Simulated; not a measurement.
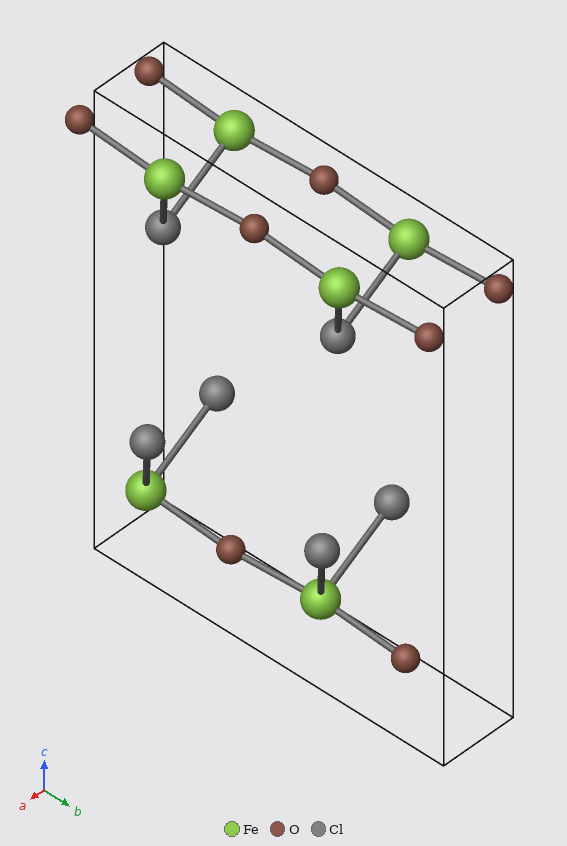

A ball-and-stick rendering, viewed slightly off an axis. The lines enclose the cell (the run's own, in a reduced setting); boundary atoms appear with their images.

```cif
data_structure
_symmetry_space_group_name_H-M 'P 1'
_symmetry_Int_Tables_number 1
_cell_length_a 3.3283
_cell_length_b 7.5644
_cell_length_c 8.5929
_cell_angle_alpha 116.114
_cell_angle_beta 90.000
_cell_angle_gamma 90.000
_cell_volume 194.26
loop_
_atom_site_label
_atom_site_type_symbol
_atom_site_fract_x
_atom_site_fract_y
_atom_site_fract_z
_atom_site_occupancy
Fe1 Fe 0.50000 0.04850 0.09700 1
Fe2 Fe 0.50000 0.54850 0.09700 1
Fe3 Fe 0.00000 0.70150 0.90300 1
Fe4 Fe 0.00000 0.20150 0.90300 1
O1 O 0.00000 0.45850 0.91700 1
O2 O 0.00000 0.95850 0.91700 1
O3 O 0.50000 0.79150 0.08300 1
O4 O 0.50000 0.29150 0.08300 1
Cl1 Cl 0.00000 0.15250 0.30500 1
Cl2 Cl 0.00000 0.65250 0.30500 1
Cl3 Cl 0.50000 0.59750 0.69500 1
Cl4 Cl 0.50000 0.09750 0.69500 1
```

Run with DFT, PAW plane waves, r2SCAN+U and these settings: an energy cutoff of 500 eV, k-points about 0.31 Å⁻¹ apart, tetrahedron occupations, U_eff = 6.46 eV on Fe d, collinear spins.

Q: Which magnetic order comes out?

A: In the lowest state found: antiferromagnetic (within this cell). Site moments: 2 Fe +3.9 μB and 2 Fe −3.9 μB. The net spin moment of the whole cell is 0.0 μB.

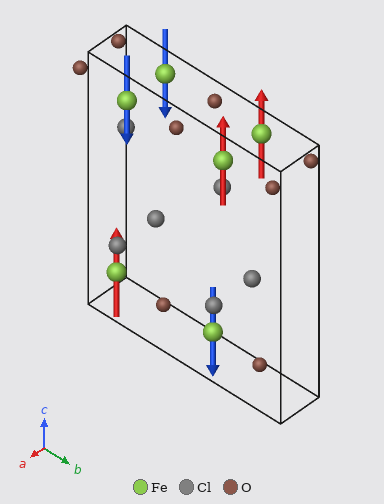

Arrows are the site magnetic moments above 0.25 μB (those induced on non-metal atoms are left out); longer means larger, and red and blue are up and down (without spin-orbit coupling the axis itself is arbitrary).

About the cell: it is a structure as deposited in the Crystallography Open Database, scaled to 102.6 % of the listed volume, and it is unrelaxed. The program was used for an electronic-structure calculation on it.

The run behind this (12 atoms in its input) needed 3.1 min on 2 threads (processor not recorded). The program was a development build.
